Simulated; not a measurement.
# Mode Grüneisen parameters of SiC

Moissanite 3C (SiC) in the cubic space group F4̄3m, with a = 4.380 Å. Phonons computed with PBE by linear response on a 4 × 4 × 4 mesh of wavevectors (a plane-wave cutoff of 420 eV and 12 × 12 × 12 k-points).

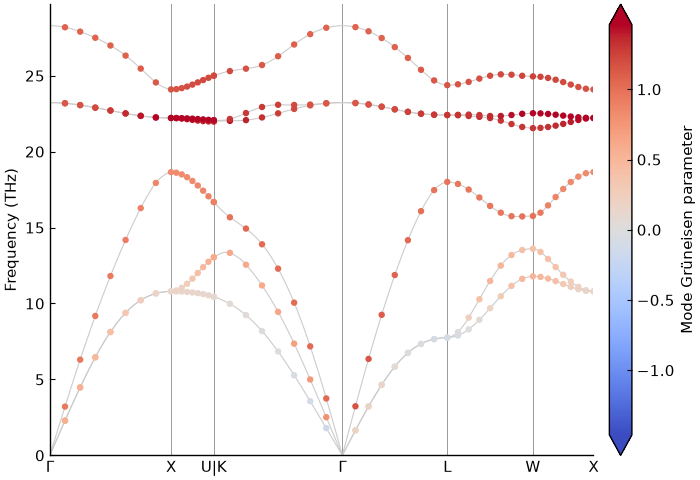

The Grüneisen parameter of a mode, −d ln ω / d ln V, tells how its frequency responds to a change of volume; here it comes from phonons at 98.5 and 101.5 % of the volume. Apart from Γ itself it runs on this path from −0.15 (between Γ and K, about 12 % of the way from Γ, 1.79 THz) to 1.46 (at X, 22.21 THz).

Run time: 92 s on 2 threads of Arm Neoverse V2, shared host (DFPT phonons, PBE, SiC, 2 atoms, k-mesh 12×12×12, cutoff 420 eV, q-mesh 4×4×4).
